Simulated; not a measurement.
## Run report: EuCdAu, density-of-states calculation (part 1 of 3)

The run: density-of-states calculation of EuCdAu (disordered cell, 18 atoms in the cell). Method and program: DFT PBE, scalar-relativistic, plane waves, PAW, spin-polarised.

The structure derives from an entry of the Crystallography Open Database. It belongs to a series of runs on one base structure; here: the glass on a finer mesh. Figures and captions count atoms from 1; the log counts them from 0 in places.

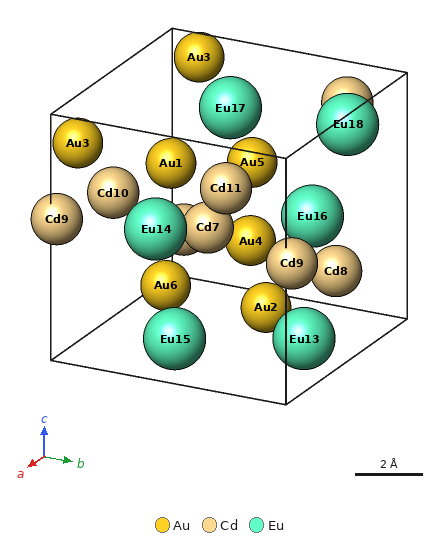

*The structure (spheres-only view of the cell of the calculation, seen at an oblique angle; atoms are numbered from 1 in the order of the input). An atom can appear more than once, as a periodic image.*

## Results in brief

| quantity | value |
| --- | --- |
| outcome | converged |
| electrons treated | 336 |
| free energy | −181029.1409 eV |
| Fermi energy | 12.542 eV |
| gap on the k-point mesh | none (metallic) |
| net moment of the cell | 43.05 μB |
| integrated absolute moment | 43.27 μB |
| pressure | 0.45 GPa |
| largest force (length of the vector) | 0.755 eV/Å |
| hardware | 8 threads of Arm Neoverse V1, 24 GiB of memory available, shared host |
| wall time | 76 s (CPU time 9.4 min) |
| peak memory | 4.6 GiB |

## Notes

The electronic state found may not be the lowest one. Spin–orbit coupling is left out, which matters for Au.

## The input
```yaml
crystal:
  lattice:
    - [7.9023041258, 0.0, 0.0]
    - [0.0, 7.9023041258, 0.0]
    - [0.0, 0.0, 7.9023041258]
  atoms:
    - { symbol: Au, position: [0.273414367, 0.1359844514, 0.5714062585] }
    - { symbol: Au, position: [0.4699173372, 0.6413581814, 0.1458171551] }
    - { symbol: Au, position: [0.9819960623, 0.1052333307, 0.8955884508] }
    - { symbol: Au, position: [0.1874393561, 0.429869794, 0.2811249449] }
    - { symbol: Au, position: [0.6165957719, 0.6580874582, 0.7889603245] }
    - { symbol: Au, position: [0.450464047, 0.2043798733, 0.1502380544] }
    - { symbol: Cd, position: [0.5295978546, 0.4243018754, 0.4523216314] }
    - { symbol: Cd, position: [1.0605165943, 0.7282515437, 0.1666850516] }
    - { symbol: Cd, position: [-0.0544631891, 0.9971014423, 0.5545422679] }
    - { symbol: Cd, position: [0.6065624175, 1.06213121, 0.5554695275] }
    - { symbol: Cd, position: [0.9718385851, 0.7301078649, 0.8206158622] }
    - { symbol: Cd, position: [0.0948626463, 0.0985741625, 0.2336803809] }
    - { symbol: Eu, position: [0.7218752146, 0.9327990148, 0.1598476959], spin: 7.43 }
    - { symbol: Eu, position: [0.9252429666, 0.4067440756, 0.5808491139], spin: 7.51 }
    - { symbol: Eu, position: [0.7944886414, 0.4199495434, 0.0924904728], spin: 7.47 }
    - { symbol: Eu, position: [0.3034400524, 0.7528940584, 0.4787045559], spin: 7.44 }
    - { symbol: Eu, position: [0.3135568633, 0.4094172005, 0.8608187699], spin: 7.43 }
    - { symbol: Eu, position: [0.342656709, -0.0770983108, 0.8953842425], spin: 7.45 }
basis:
  ecutwfc: 420
kpoints:
  mp_grid: { grid: [2, 2, 2] }
hamiltonian:
  xc: pbe
scf:
  occupations: { method: gaussian, width: 0.05 }
  lower_state_search: "off"
  n_extra_bands: 126
output:
  forces: true
  stress: true
  eigenvalues: true
  populations: true
  dos: { projected: true, de: 0.05 }
  bader: true
  write_density: true
  write_potential: true
  elf: true
  volumetric_format: npy
magnetization:
  spin_polarized: true
checkpoint:
  read: start.run
  write: ck
  compress: false
  write_wavefunctions: false
  write_every: 100000
```

Run as:
```bash
dft run input.yaml --threads 8 --pin off --max-ram 14336MiB --backend cpu --events-out ev --progress --plain --runs-dir out
```

## Output
```
Warning: checkpoint.read: spin seed differs: saved 1eb144cca794…, current 0fe9f0b334bb…; the loaded state replaces the seed-built initial guess (but the starting_ns of a DFT+U solve that opens without the state's occupation matrices), so the run may converge into the producing seed's basin, or, where the symmetry group that follows from this deck's starting moments and starting_ns does not hold the saved magnetisation, lose that magnetisation at its first build. Where atoms have moved since the state was saved, this difference can also decide whether moments are moved with them. A self-consistent run of this deck without the state starts from its starting moments and, under a DFT+U term, its starting_ns
Eu: projections on atomic orbitals take those of the free atom [Kr 4d10] 4f7 5s2 5p6 5d0 6s2, of charge +0.00 (hamiltonian.pseudopotentials.projection_atoms); the dataset's partial waves leave at most 1.0e-3 of an orbital's norm unspanned inside its sphere
scf.n_extra_bands = 126 over 168 filled bands (N_el = 336.0): the run solves 294 bands
Engine: dft, aarch64-unknown-linux-gnu
Pseudopotentials: kind: paw
Pseudopotential: Au, paw, valence charge 19, recommended cutoff 420 eV (normal), Au.paw
Pseudopotential: Cd, paw, valence charge 20, recommended cutoff 420 eV (normal), Cd.paw
Pseudopotential: Eu, paw, valence charge 17, recommended cutoff 420 eV (normal), Eu.paw
Functional definition: PBE
  parameter kappa = 0.804
  parameter beta = 0.06672455060314922
  exchange = pbe_x(kappa = kappa, mu = beta*pi^2/3)
  correlation = pbe_c(beta = beta)
Crystal: 18 atoms, lattice volume = 493.471 Å³
Basis set: ecut = 420 eV, 9771 PW (Γ), exchange–correlation on 108×108×108 points (8 copies of the dense FFT grid, shifted against one another)
Bands: 294, of which v1, the nominal top of the filled ones, is band 168 counted from 1 (167 counted from 0)
Symmetry: 1 space group operations
Space group: P1 (ITA 1), of the structure as read, at distance tolerance 7.9e-5 Å
Magnetic group: BNS 1.1 (UNI 1), of the structure as read, at distance tolerance 7.9e-5 Å
k-points: 8
Non-local potential: Au, projectors of the file, l = 0: 3, l = 1: 2, l = 2: 2, l = 3: 1
Non-local potential: Cd, projectors of the file, l = 0: 3, l = 1: 2, l = 2: 2, l = 3: 1
Non-local potential: Eu, projectors of the file, l = 0: 3, l = 1: 2, l = 2: 2, l = 3: 3
PAW form: soft (Blöchl's): semilocal exchange-correlation on the pseudo side does not see the compensation charge
PAW one-centre angular grid: Au, 590 points (default); XC on 64 Gauss nodes
PAW one-centre angular grid: Cd, 590 points (default); XC on 64 Gauss nodes
PAW one-centre angular grid: Eu, 590 points (default); XC on 64 Gauss nodes
Initial density: read from a saved state, or passed on in memory by an earlier SCF of this step, an earlier step, the calling program or the single point that the run made first
Stability of the state it starts from, as read at its close in the collinear treatment: not read negative (Ritz values of 1 − χ₀K, real part plus size of imaginary part, from 0.60 to 0.77, by its mixing steps under no symmetry); its run was given moments
Starting moments: Σ|m| = 44.73 μB on 6 of 18 sites; this step starts from the density that it was given
Initial wavefunctions: pseudopotential atomic-orbital guess
Functional: x = pbe(κ = 0.804, μ = 0.2195149727645171), c = pbe(β = 0.06672455060314922)
iter 1 solved again at ethr=1.90e-4 eV; its pass at ethr=3.10e-3 eV (dr2=6.37e-1 eV) is discarded
SCF iter   1: F=—  HF=-181029.227151 eV  |F-HF|=—  |Δ(HF+E_count)|=         —  Δρ=5.24e-3 (↑5.24e-3 ↓3.31e-3)  dr2=6.40e-1  dr2_m=2.70e-2  M=42.557 μB ∫|m|=42.802 μB  β_m=0.30  ethr=1.90e-4  ⟨swp⟩=10.4  Hψ=26323  notcnv=0  defer=2
preconditioner: auto → Kerker (q_TF=auto, 2.559 Å⁻¹)  [metal: Δε(μ)=0.020 eV  Ē_g=14.440 eV  σ=0.050 eV  W_gap=0.22  n_scr=146 (ndim 8)  ℏωp=25.2 eV  f_vac=0.036  D(μ)=16.27/eV (n_scr^D=122)]
spin=Collinear: Kerker preconditioning applied to the charge; magnetization (m = ρ↑ − ρ↓) channel mixes plain (no charge-response kernel on spin).
SCF iter   2: F=—  HF=-181029.202199 eV  |F-HF|=—  |Δ(HF+E_count)|=   2.50e-2  Δρ=5.45e-3 (↑5.45e-3 ↓2.71e-3)  dr2=4.85e-1  dr2_m=3.05e-2  M=42.675 μB ∫|m|=42.906 μB  β_m=0.34  ethr=1.90e-4  ⟨swp⟩=2.1  Hψ=6102  notcnv=0  defer=436
SCF iter   3: F=—  HF=-181029.197342 eV  |F-HF|=—  |Δ(HF+E_count)|=   4.86e-3  Δρ=8.73e-3 (↑8.73e-3 ↓2.18e-3)  dr2=7.22e-1  dr2_m=8.54e-2  M=42.655 μB ∫|m|=42.880 μB  β_m=0.11  ethr=1.44e-4  ⟨swp⟩=2.2  Hψ=6184  notcnv=0  defer=447
SCF iter   4: F=—  HF=-181029.164155 eV  |F-HF|=—  |Δ(HF+E_count)|=   3.32e-2  Δρ=3.28e-3 (↑3.28e-3 ↓1.73e-3)  dr2=2.09e-1  dr2_m=1.09e-2  M=42.838 μB ∫|m|=43.055 μB  β_m=0.17  ethr=1.44e-4  ⟨swp⟩=2.8  Hψ=6108  notcnv=0  defer=544
SCF iter   5: F=—  HF=-181029.145815 eV  |F-HF|=—  |Δ(HF+E_count)|=   1.83e-2  Δρ=2.72e-3 (↑2.72e-3 ↓9.64e-4)  dr2=6.90e-2  dr2_m=7.85e-3  M=42.975 μB ∫|m|=43.183 μB  β_m=0.59  ethr=6.24e-5  ⟨swp⟩=3.5  Hψ=5128  notcnv=0  defer=724
SCF iter   6: F=—  HF=-181029.143072 eV  |F-HF|=—  |Δ(HF+E_count)|=   2.74e-3  Δρ=3.28e-3 (↑3.28e-3 ↓4.13e-4)  dr2=6.45e-2  dr2_m=1.23e-2  M=42.967 μB ∫|m|=43.175 μB  β_m=0.57  ethr=2.05e-5  ⟨swp⟩=2.1  Hψ=6075  notcnv=0  defer=827
SCF iter   7: F=—  HF=-181029.147302 eV  |F-HF|=—  |Δ(HF+E_count)|=   4.23e-3  Δρ=4.48e-3 (↑4.48e-3 ↓2.70e-4)  dr2=1.17e-1  dr2_m=2.30e-2  M=42.971 μB ∫|m|=43.179 μB  β_m=0.38  ethr=1.92e-5  ⟨swp⟩=2.4  Hψ=7814  notcnv=0  defer=1195
SCF iter   8: F=—  HF=-181029.141201 eV  |F-HF|=—  |Δ(HF+E_count)|=   6.10e-3  Δρ=2.28e-3 (↑2.28e-3 ↓2.09e-4)  dr2=3.05e-2  dr2_m=5.94e-3  M=43.021 μB ∫|m|=43.230 μB  β_m=0.52  ethr=1.92e-5  ⟨swp⟩=4.8  Hψ=4863  notcnv=0  defer=1199
SCF iter   9: F=—  HF=-181029.140915 eV  |F-HF|=—  |Δ(HF+E_count)|=   2.87e-4  Δρ=1.79e-3 (↑1.79e-3 ↓1.65e-4)  dr2=1.90e-2  dr2_m=3.63e-3  M=43.008 μB ∫|m|=43.217 μB  β_m=0.45  ethr=9.08e-6  ⟨swp⟩=2.3  Hψ=4400  notcnv=0  defer=1199
SCF iter  10: F=—  HF=-181029.140257 eV  |F-HF|=—  |Δ(HF+E_count)|=   6.58e-4  Δρ=7.50e-4 (↑7.50e-4 ↓9.85e-5)  dr2=3.66e-3  dr2_m=6.25e-4  M=43.033 μB ∫|m|=43.242 μB  β_m=0.34  ethr=5.66e-6  ⟨swp⟩=3.0  Hψ=4200  notcnv=0  defer=1200
SCF iter  11: F=—  HF=-181029.140068 eV  |F-HF|=—  |Δ(HF+E_count)|=   1.89e-4  Δρ=3.71e-4 (↑3.71e-4 ↓9.55e-5)  dr2=1.39e-3  dr2_m=1.35e-4  M=43.048 μB ∫|m|=43.257 μB  β_m=0.34  ethr=1.09e-6  ⟨swp⟩=2.1  Hψ=4262  notcnv=0  defer=1273
SCF iter  12: F=—  HF=-181029.140040 eV  |F-HF|=—  |Δ(HF+E_count)|=   2.74e-5  Δρ=2.05e-4 (↑2.05e-4 ↓7.07e-5)  dr2=5.01e-4  dr2_m=4.14e-5  M=43.052 μB ∫|m|=43.261 μB  β_m=0.35  ethr=4.15e-7  ⟨swp⟩=1.2  Hψ=3584  notcnv=0  defer=1271
SCF iter  13: F=—  HF=-181029.140058 eV  |F-HF|=—  |Δ(HF+E_count)|=   1.81e-5  Δρ=2.51e-4 (↑2.51e-4 ↓4.47e-5)  dr2=4.56e-4  dr2_m=7.21e-5  M=43.049 μB ∫|m|=43.258 μB  β_m=0.28  ethr=1.49e-7  ⟨swp⟩=1.9  Hψ=3919  notcnv=0  defer=1271
SCF iter  14: F=—  HF=-181029.140054 eV  |F-HF|=—  |Δ(HF+E_count)|=   4.77e-6  Δρ=1.60e-4 (↑1.60e-4 ↓4.22e-5)  dr2=2.49e-4  dr2_m=2.89e-5  M=43.052 μB ∫|m|=43.260 μB  β_m=0.24  ethr=1.36e-7  ⟨swp⟩=1.5  Hψ=3922  notcnv=0  defer=1272
SCF iter  15: F=—  HF=-181029.140068 eV  |F-HF|=—  |Δ(HF+E_count)|=   1.39e-5  Δρ=9.42e-5 (↑9.42e-5 ↓3.35e-5)  dr2=1.21e-4  dr2_m=9.35e-6  M=43.050 μB ∫|m|=43.258 μB  β_m=0.58  ethr=7.41e-8  ⟨swp⟩=1.1  Hψ=3426  notcnv=0  defer=1272
SCF iter  16: F=—  HF=-181029.140091 eV  |F-HF|=—  |Δ(HF+E_count)|=   2.30e-5  Δρ=2.42e-4 (↑2.42e-4 ↓1.70e-5)  dr2=3.37e-4  dr2_m=6.79e-5  M=43.047 μB ∫|m|=43.255 μB  β_m=0.40  ethr=3.59e-8  ⟨swp⟩=2.0  Hψ=5193  notcnv=0  defer=1272  recentre
SCF iter  17: F=—  HF=-181029.140063 eV  |F-HF|=—  |Δ(HF+E_count)|=   2.74e-5  Δρ=8.60e-5 (↑8.60e-5 ↓1.33e-5)  dr2=4.92e-5  dr2_m=8.32e-6  M=43.048 μB ∫|m|=43.256 μB  β_m=0.29  ethr=3.59e-8  ⟨swp⟩=1.5  Hψ=3782  notcnv=0  defer=1272
SCF iter  18: F=—  HF=-181029.140910 eV  |F-HF|=—  |Δ(HF+E_count)|=   8.47e-4  Δρ=2.52e-5 (↑2.52e-5 ↓1.07e-5)  dr2=6.96e-6  dr2_m=6.28e-7  M=43.050 μB ∫|m|=43.258 μB  β_m=0.29  ethr=1.46e-8  ⟨swp⟩=1.7  Hψ=4156  notcnv=0  defer=1272
SCF iter  19: F=—  HF=-181029.140910 eV  |F-HF|=—  |Δ(HF+E_count)|=   1.78e-7  Δρ=1.54e-5 (↑1.54e-5 ↓7.75e-6)  dr2=2.63e-6  dr2_m=2.55e-7  M=43.049 μB ∫|m|=43.258 μB  β_m=0.34  ethr=2.07e-9  ⟨swp⟩=1.4  Hψ=3703  notcnv=0  defer=1272
SCF iter  20: F=—  HF=-181029.140910 eV  |F-HF|=—  |Δ(HF+E_count)|=   3.58e-7  Δρ=2.22e-5 (↑2.22e-5 ↓5.74e-6)  dr2=3.75e-6  dr2_m=5.42e-7  M=43.049 μB ∫|m|=43.258 μB  β_m=0.30  ethr=7.82e-10  ⟨swp⟩=1.8  Hψ=3927  notcnv=0  defer=1272
SCF iter  21: F=—  HF=-181029.140910 eV  |F-HF|=—  |Δ(HF+E_count)|=   2.58e-7  Δρ=1.63e-5 (↑1.63e-5 ↓3.49e-6)  dr2=2.26e-6  dr2_m=2.93e-7  M=43.049 μB ∫|m|=43.258 μB  β_m=0.23  ethr=7.82e-10  ⟨swp⟩=2.0  Hψ=3964  notcnv=0  defer=1272
SCF iter  22: F=—  HF=-181029.140910 eV  |F-HF|=—  |Δ(HF+E_count)|=   4.74e-9  Δρ=5.91e-6 (↑5.91e-6 ↓2.96e-6)  dr2=6.38e-7  dr2_m=3.08e-8  M=43.049 μB ∫|m|=43.258 μB  β_m=0.27  ethr=6.71e-10  ⟨swp⟩=1.8  Hψ=3836  notcnv=0  defer=1272
SCF iter  23: F=—  HF=-181029.140910 eV  |F-HF|=—  |Δ(HF+E_count)|=   2.27e-8  Δρ=5.30e-6 (↑5.30e-6 ↓2.57e-6)  dr2=5.11e-7  dr2_m=2.47e-8  M=43.049 μB ∫|m|=43.258 μB  β_m=0.31  ethr=1.90e-10  ⟨swp⟩=1.7  Hψ=3504  notcnv=0  defer=1272
SCF iter  24: F=—  HF=-181029.140910 eV  |F-HF|=—  |Δ(HF+E_count)|=   1.16e-9  Δρ=5.71e-6 (↑5.71e-6 ↓2.12e-6)  dr2=3.78e-7  dr2_m=3.50e-8  M=43.049 μB ∫|m|=43.258 μB  β_m=0.29  ethr=1.52e-10  ⟨swp⟩=1.6  Hψ=3766  notcnv=0  defer=1272
SCF iter  25: F=—  HF=-181029.140910 eV  |F-HF|=—  |Δ(HF+E_count)|=   5.06e-9  Δρ=4.46e-6 (↑4.46e-6 ↓1.17e-6)  dr2=1.43e-7  dr2_m=2.32e-8  M=43.049 μB ∫|m|=43.258 μB  β_m=0.29  ethr=1.12e-10  ⟨swp⟩=1.9  Hψ=3789  notcnv=0  defer=1272
SCF iter  26: F=-181029.140910 eV  HF=-181029.140910 eV  |F-HF|=3.32e-8  |Δ(HF+E_count)|=   2.91e-9  Δρ=1.99e-6 (↑1.99e-6 ↓9.26e-7)  dr2=6.29e-8  dr2_m=4.01e-9  M=43.049 μB ∫|m|=43.258 μB  ethr=2.98e-11  ⟨swp⟩=15.2  Hψ=35603  notcnv=0
SCF 1 converged in 26 iterations: F = -181029.140910 eV  dr2 = 6.29e-8
  greatest PAW one-centre occupation: 1.000 electrons in one spin orbital (limit 2), on the Eu atom at site 17 (counted from 0), in its partial waves of l = 0
```

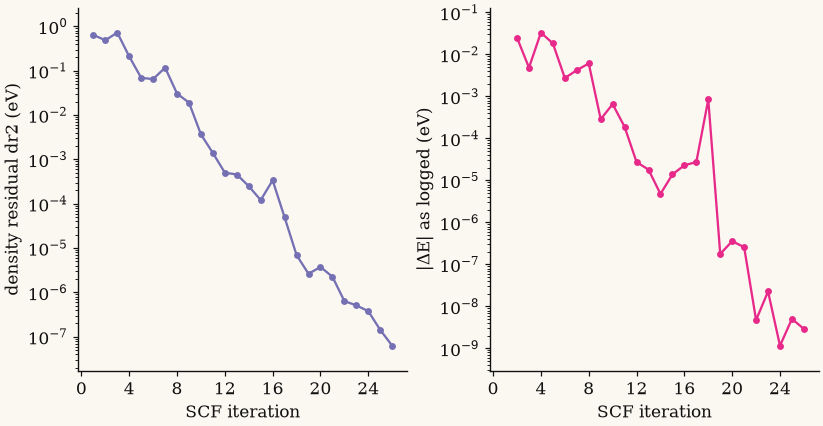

*Convergence of the self-consistent field: density residual dr2 and size of the energy change against the SCF iteration.*

The residual comes down, with one marked jump up, by a factor of about 3, at step 16.
